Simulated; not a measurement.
# Cs₂SnBr₆: crystal structure

Cs₂SnBr₆, cubic, space group Fm3̄m (No. 225); a = 10.484 Å. The picture shows the structure after relaxing cell and atoms with LDA.

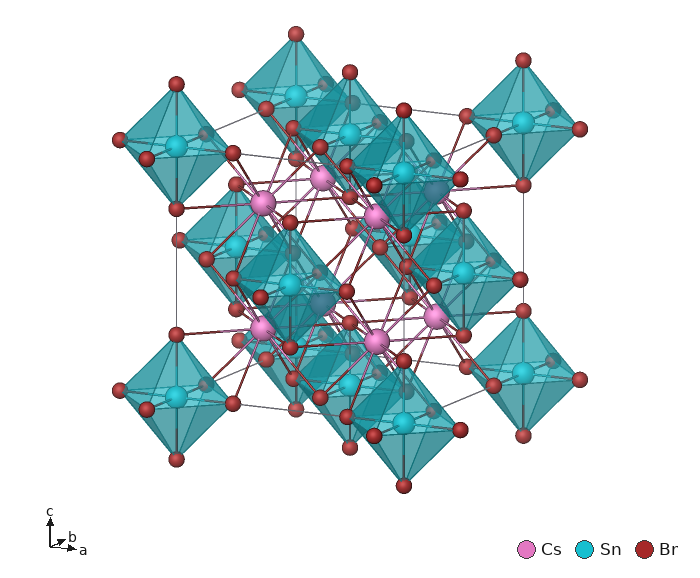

The Sn atoms sit inside the shaded polyhedra. Thin lines mark the conventional cell. Atoms beyond the cell are drawn where they complete the neighbours of those inside.

Each Cs has twelve Br neighbours, 3.71 Å away, at the corners of a regular cuboctahedron. Each Sn has six Br neighbours, 2.60 Å away, at the corners of a regular octahedron. The CsBr₁₂ cuboctahedra share faces and corners with one another. No two SnBr₆ octahedra have an atom in common. Each Br is bound to four Cs and one Sn. The bonds link all atoms into one three-dimensional net.

With 4 formula units in a cell of 1152.5 Å³ the density is 4.98 g/cm³.

Measured cost: 64 s on 4 threads of Arm Neoverse V1, shared host (cell relaxation, LDA, Cs2SnBr6, 9 atoms, k-mesh 4×4×4, cutoff 979.6 eV).
